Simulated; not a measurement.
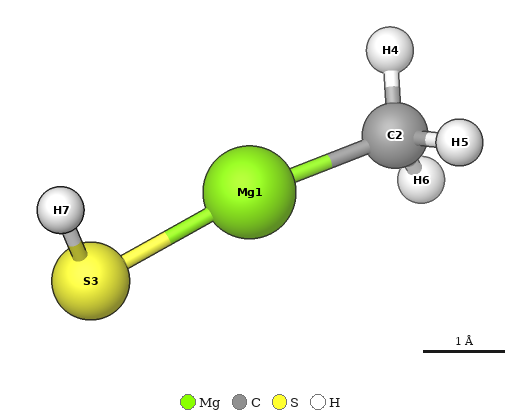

Fig. 1: The structure as given in the input (ball-and-stick view, seen at a tilt; atoms are numbered from 1 in the order of the input). Sticks mark near contacts. Bond lengths as drawn: C–H 1.09 Å, C–Mg 2.08 Å, H–S 1.34 Å and Mg–S 2.31 Å.

## Run report: CH₄MgS, geometry relaxation

The run: geometry relaxation of CH₄MgS. Method and program: RKS PBE0-D4/def2-TZVP.

Figures and captions count atoms from 1; the log counts them from 0 in places.

**Log**
```
Functional definition: PBE0
  name "PBE0"
  cite "Adamo & Barone, J. Chem. Phys. 110, 6158 (1999) doi:10.1063/1.478522"
  cite "Perdew, Burke & Ernzerhof, Phys. Rev. Lett. 77, 3865 (1996) doi:10.1103/PhysRevLett.77.3865"
  parent pbe
  parameter a = 0.25
  parameter kappa = 0.804
  parameter beta = 0.06672455060314922
  exchange = (1 - a)*pbe_x(kappa = kappa, mu = beta*pi^2/3) + a*exact_x
  correlation = pbe_c(beta = beta)
915 factors; their error is unknown
mean field evaluation 1: about -17367.9314 eV, gradient 5.7e1 eV
mean field evaluation 2: about -17361.0020 eV, gradient 6.9e1 eV
mean field evaluation 4: about -17375.7100 eV, gradient 4.3e0 eV
mean field evaluation 8: about -17375.7509 eV, gradient 2.9e-2 eV
mean field evaluation 16: about -17375.7922 eV, gradient 4.2e-5 eV
mean field -17375.79223652 eV, -638.5485869573 hartree, gradient 4.2e-5 eV, S^2 0.000000; 0 other end points of the search recorded, 0 dependent functions left out
the calculation of the forces begins
reference -17375.79226925 eV, -638.5485881598 hartree; 19, 19 occupied and 105, 105 virtual orbitals, 915 factors
relax step   1: F+E_penalty+E_count = -17375.86708068 eV  Δ(F+E_penalty+E_count) = +0.000e0 eV  max|allowed force component| = 1.662e-1 eV/Å  Δτ_max = 0.0000 Å  (24 SCF iters, accepted)
these checks for a lower state are left out or cut short: starts, cluster_reference, orbital_swaps, neighbouring_geometries, increment
915 factors; their error is unknown
mean field -17375.80005555 eV, -638.5488743013 hartree, gradient 7.0e-6 eV, S^2 0.000000; 0 other end points of the search recorded, 0 dependent functions left out
the calculation of the forces begins
reference -17375.80008830 eV, -638.5488755047 hartree; 19, 19 occupied and 105, 105 virtual orbitals, 915 factors
relax step   2: F+E_penalty+E_count = -17375.87479337 eV  Δ(F+E_penalty+E_count) = -7.713e-3 eV  max|allowed force component| = 5.900e-2 eV/Å  Δτ_max = 0.0508 Å  (28 SCF iters, accepted)
these checks for a lower state are left out or cut short: starts, cluster_reference, orbital_swaps, neighbouring_geometries, increment
915 factors; their error is unknown
mean field -17375.80402259 eV, -638.5490200874 hartree, gradient 6.9e-6 eV, S^2 0.000000; 0 other end points of the search recorded, 0 dependent functions left out
the calculation of the forces begins
reference -17375.80405537 eV, -638.5490212918 hartree; 19, 19 occupied and 105, 105 virtual orbitals, 915 factors
relax step   3: F+E_penalty+E_count = -17375.87881919 eV  Δ(F+E_penalty+E_count) = -4.026e-3 eV  max|allowed force component| = 5.769e-2 eV/Å  Δτ_max = 0.0672 Å  (28 SCF iters, accepted)
these checks for a lower state are left out or cut short: starts, cluster_reference, orbital_swaps, neighbouring_geometries, increment
915 factors; their error is unknown
mean field evaluation 32: about -17375.7600 eV, gradient 2.1e-2 eV
mean field -17375.80009339 eV, -638.5488756917 hartree, gradient 6.6e-6 eV, S^2 0.000000; 0 other end points of the search recorded, 0 dependent functions left out
the calculation of the forces begins
reference -17375.80012612 eV, -638.5488768947 hartree; 19, 19 occupied and 105, 105 virtual orbitals, 915 factors
relax step   4: F+E_penalty+E_count = -17375.87495171 eV  Δ(F+E_penalty+E_count) = +3.867e-3 eV  max|allowed force component| = 1.739e-1 eV/Å  Δτ_max = 0.0688 Å  (28 SCF iters, rejected (line search))
these checks for a lower state are left out or cut short: starts, cluster_reference, orbital_swaps, neighbouring_geometries, increment
915 factors; their error is unknown
mean field -17375.80625221 eV, -638.5491020244 hartree, gradient 7.0e-6 eV, S^2 0.000000; 0 other end points of the search recorded, 0 dependent functions left out
the calculation of the forces begins
reference -17375.80628500 eV, -638.5491032293 hartree; 19, 19 occupied and 105, 105 virtual orbitals, 915 factors
relax step   5: F+E_penalty+E_count = -17375.88103837 eV  Δ(F+E_penalty+E_count) = -2.219e-3 eV  max|allowed force component| = 2.367e-2 eV/Å  Δτ_max = 0.0344 Å  (28 SCF iters, accepted)
these checks for a lower state are left out or cut short: starts, cluster_reference, orbital_swaps, neighbouring_geometries, increment
915 factors; their error is unknown
mean field -17375.80703042 eV, -638.5491306230 hartree, gradient 6.9e-6 eV, S^2 0.000000; 0 other end points of the search recorded, 0 dependent functions left out
the calculation of the forces begins
reference -17375.80706320 eV, -638.5491318275 hartree; 19, 19 occupied and 105, 105 virtual orbitals, 915 factors
relax step   6: F+E_penalty+E_count = -17375.88185767 eV  Δ(F+E_penalty+E_count) = -8.193e-4 eV  max|allowed force component| = 5.723e-3 eV/Å  Δτ_max = 0.0328 Å  (28 SCF iters, accepted)
these checks for a lower state are left out or cut short: starts, cluster_reference, orbital_swaps, neighbouring_geometries, increment
915 factors; their error is unknown
mean field -17375.80709654 eV, -638.5491330527 hartree, gradient 6.8e-6 eV, S^2 0.000000; 0 other end points of the search recorded, 0 dependent functions left out
the calculation of the forces begins
reference -17375.80712931 eV, -638.5491342572 hartree; 19, 19 occupied and 105, 105 virtual orbitals, 915 factors
relax step   7: F+E_penalty+E_count = -17375.88191569 eV  Δ(F+E_penalty+E_count) = -5.803e-5 eV  max|allowed force component| = 1.974e-3 eV/Å  Δτ_max = 0.0119 Å  (29 SCF iters, accepted)
915 factors; their error is unknown
mean field evaluation 64: about -17375.7241 eV, gradient 4.3e0 eV
```

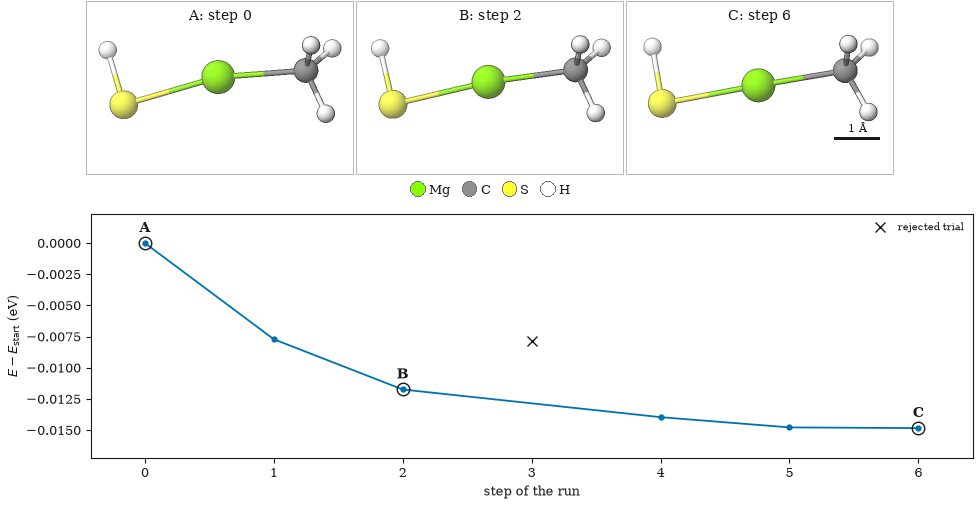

Fig. 2: Frames of the relaxation (ball-and-stick view, seen at a tilt) above the curves, on which the letters mark them (the first geometry is step 0 here and step 1 in the log).

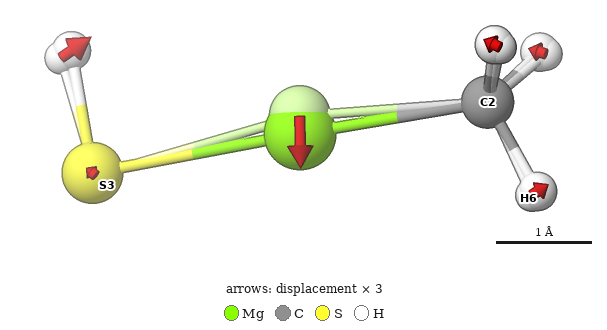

Fig. 3: Start (faint) and end (solid) with the displacements as red arrows, magnified 3 times (ball-and-stick view, seen at a tilt). The two geometries are laid on each other by the best rigid fit. Over 6 geometry steps the energy falls by 0.015 eV. Largest force component: 0.17 eV/Å at the start, 0.002 eV/Å at the end. The line search rejected the trial step at point 3 (counted from 0) and went back. The atom that moves furthest after the best rigid fit is Mg1 (0.19 Å). By element the largest moves are Mg 0.19 Å, H 0.13 Å, S 0.05 Å, C 0.02 Å. Among the contacts that change: Mg1–S3 2.307 → 2.302 Å. Among the angles that change: C2–Mg1–S3 168.4° → 178.9°. (Atoms are counted from 1 in the order of the input.)

```
mean field -17375.80709654 eV, -638.5491330527 hartree, gradient 1.3e-5 eV, S^2 0.000000; 1 other end points of the search recorded, 0 dependent functions left out
the calculation of the forces begins
reference -17375.80712931 eV, -638.5491342572 hartree; 19, 19 occupied and 105, 105 virtual orbitals, 915 factors
Total energy: -17375.88194847 eV, -638.5518838105 hartree
Atom 0 at     0.051418    -0.684052    -1.335867 Å, force    -0.001974    -0.001507     0.001058 eV/Å
Atom 1 at    -1.440392    -1.617670    -0.239094 Å, force     0.000453     0.000218    -0.000679 eV/Å
Atom 2 at     1.695954     0.329459    -2.587008 Å, force    -0.000051    -0.000441    -0.001032 eV/Å
Atom 3 at    -1.051367    -2.042081     0.691312 Å, force     0.000673    -0.000121     0.000343 eV/Å
Atom 4 at    -2.239892    -0.920491     0.028827 Å, force    -0.000279     0.000679    -0.000055 eV/Å
Atom 5 at    -1.897820    -2.436200    -0.803330 Å, force     0.000493     0.000229    -0.000459 eV/Å
Atom 6 at     2.113182     1.077665    -1.550154 Å, force     0.000686     0.000943     0.000825 eV/Å
Dipole moment:    -0.205780    -0.078616     0.289510 e Å
```

**Trajectory as extended XYZ (Å, eV, eV/Å), 7 frames, from step=1 to step=7**
```
7
Properties=species:S:1:pos:R:3:forces:R:3 step=1 energy=-17375.86708
Mg    0.0701   -0.5812   -1.1803   -0.0167  -0.1068  -0.1662
C    -1.4524   -1.6239   -0.2301   -0.0065   0.0679   0.1275
S     1.6662    0.2959   -2.5969   -0.0357   0.0073   0.0751
H    -1.1050   -2.0872    0.6992   -0.0180   0.0080  -0.0093
H    -2.2906   -0.9686    0.0284    0.0137  -0.0157   0.0059
H    -1.8517   -2.4248   -0.8598    0.0451   0.0185  -0.0446
H     2.1946    1.0963   -1.6557    0.0181   0.0207   0.0116
7
Properties=species:S:1:pos:R:3:forces:R:3 step=2 energy=-17375.87479
Mg    0.0615   -0.6128   -1.2191   -0.0004  -0.0295  -0.0450
C    -1.4531   -1.6199   -0.2213    0.0067   0.0410   0.0590
S     1.6710    0.3028   -2.5895    0.0109   0.0193   0.0097
H    -1.1075   -2.0869    0.7064    0.0047   0.0090  -0.0245
H    -2.2918   -0.9656    0.0365    0.0196  -0.0060  -0.0147
H    -1.8461   -2.4170   -0.8599   -0.0158  -0.0182  -0.0020
H     2.1970    1.1060   -1.6484   -0.0257  -0.0157   0.0175
7
Properties=species:S:1:pos:R:3:forces:R:3 step=3 energy=-17375.87882
Mg    0.0609   -0.6434   -1.2688   -0.0119  -0.0100  -0.0016
C    -1.4454   -1.6133   -0.2221    0.0147   0.0085  -0.0087
S     1.6825    0.3092   -2.5963    0.0247   0.0449   0.0577
H    -1.0904   -2.0729    0.7050    0.0138   0.0054  -0.0168
H    -2.2744   -0.9485    0.0381    0.0139   0.0038  -0.0162
H    -1.8525   -2.4139   -0.8483   -0.0315  -0.0162   0.0278
H     2.1504    1.0895   -1.6028   -0.0236  -0.0363  -0.0421
7
Properties=species:S:1:pos:R:3:forces:R:3 step=4 energy=-17375.87495 accepted=F
Mg    0.0543   -0.6697   -1.3101    0.0700   0.0295  -0.0745
C    -1.4336   -1.6090   -0.2347   -0.1456  -0.1527  -0.0179
S     1.6927    0.3252   -2.5858   -0.0606  -0.0962  -0.1188
H    -1.0592   -2.0642    0.6857    0.0013   0.1184   0.1115
H    -2.2547   -0.9326    0.0155    0.0468   0.0845   0.1428
H    -1.8945   -2.4254   -0.7951    0.0329  -0.0807  -0.1739
H     2.1261    1.0823   -1.5707    0.0553   0.0972   0.1307
7
Properties=species:S:1:pos:R:3:forces:R:3 step=5 energy=-17375.88104
Mg    0.0569   -0.6611   -1.2980   -0.0077  -0.0082  -0.0028
C    -1.4435   -1.6160   -0.2303    0.0021  -0.0007  -0.0036
S     1.6889    0.3189   -2.5919    0.0107   0.0193   0.0237
H    -1.0734   -2.0592    0.6989    0.0086   0.0034  -0.0076
H    -2.2590   -0.9362    0.0339    0.0071   0.0036  -0.0080
H    -1.8752   -2.4258   -0.8273   -0.0104  -0.0025   0.0136
H     2.1364    1.0860   -1.5807   -0.0105  -0.0148  -0.0153
7
Properties=species:S:1:pos:R:3:forces:R:3 step=6 energy=-17375.88186
Mg    0.0523   -0.6785   -1.3254    0.0029   0.0000  -0.0057
C    -1.4411   -1.6175   -0.2373   -0.0032  -0.0029   0.0011
S     1.6931    0.3265   -2.5874    0.0047   0.0035  -0.0028
H    -1.0561   -2.0460    0.6928   -0.0006  -0.0004   0.0006
H    -2.2440   -0.9238    0.0294   -0.0009  -0.0006   0.0007
H    -1.8925   -2.4341   -0.8094   -0.0020   0.0005   0.0042
H     2.1194    1.0798   -1.5580   -0.0008   0.0000   0.0019
7
Properties=species:S:1:pos:R:3:forces:R:3 step=7 energy=-17375.88192
Mg    0.0514   -0.6841   -1.3359   -0.0020  -0.0015   0.0011
C    -1.4404   -1.6177   -0.2391    0.0005   0.0002  -0.0007
S     1.6960    0.3295   -2.5870   -0.0001  -0.0004  -0.0010
H    -1.0514   -2.0421    0.6913    0.0007  -0.0001   0.0003
H    -2.2399   -0.9205    0.0288   -0.0003   0.0007  -0.0001
H    -1.8978   -2.4362   -0.8033    0.0005   0.0002  -0.0005
H     2.1132    1.0777   -1.5502    0.0007   0.0009   0.0008
```

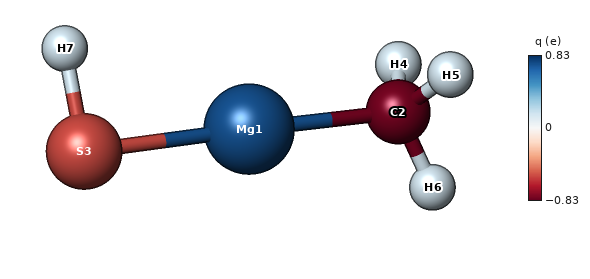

Fig. 4: Mulliken charges, as the colour of each atom (ball-and-stick view, seen at a tilt; atoms are numbered from 1 in the order of the input; Mulliken charges depend strongly on the basis). By element: Mg +0.72, C −0.79, S −0.54 and H +0.15 to +0.16 e.

This output came from the following input.

**Input file**
```yaml
crystal:
  periodic: [false, false, false]
  atoms:
    - {symbol: Mg, position_ang: [0.070128, -0.581163, -1.180300]}
    - {symbol: C, position_ang: [-1.452395, -1.623894, -0.230113]}
    - {symbol: S, position_ang: [1.666168, 0.295950, -2.596933]}
    - {symbol: H, position_ang: [-1.105020, -2.087167, 0.699191]}
    - {symbol: H, position_ang: [-2.290650, -0.968599, 0.028388]}
    - {symbol: H, position_ang: [-1.851704, -2.424831, -0.859825]}
    - {symbol: H, position_ang: [2.194556, 1.096334, -1.655723]}
basis:
  gaussian: {orbitals: def2-TZVP}
hamiltonian: {xc: pbe0, dispersion: d4}
relax: {f_tol: 0.005, max_steps: 200}
```

Run as:
```bash
dft run in.yaml --threads 4 --pin off --events-out ev --progress --plain --max-ram 9574MiB
```

**Summary**

```tsv
quantity	value
outcome	converged
total energy	−17375.8819 eV
mean-field energy	−17375.8071 eV
dispersion energy	−0.0748 eV
SCF solution under orbital rotations	stable
largest force (length of the vector) at the end	0.003 eV/Å
dipole moment	1.75 D
hardware	4 threads of Oxide Virtual Turin-like, 27 GiB of memory available, shared host
wall time	9.5 s (CPU time 29 s)
peak memory	0.54 GiB
```
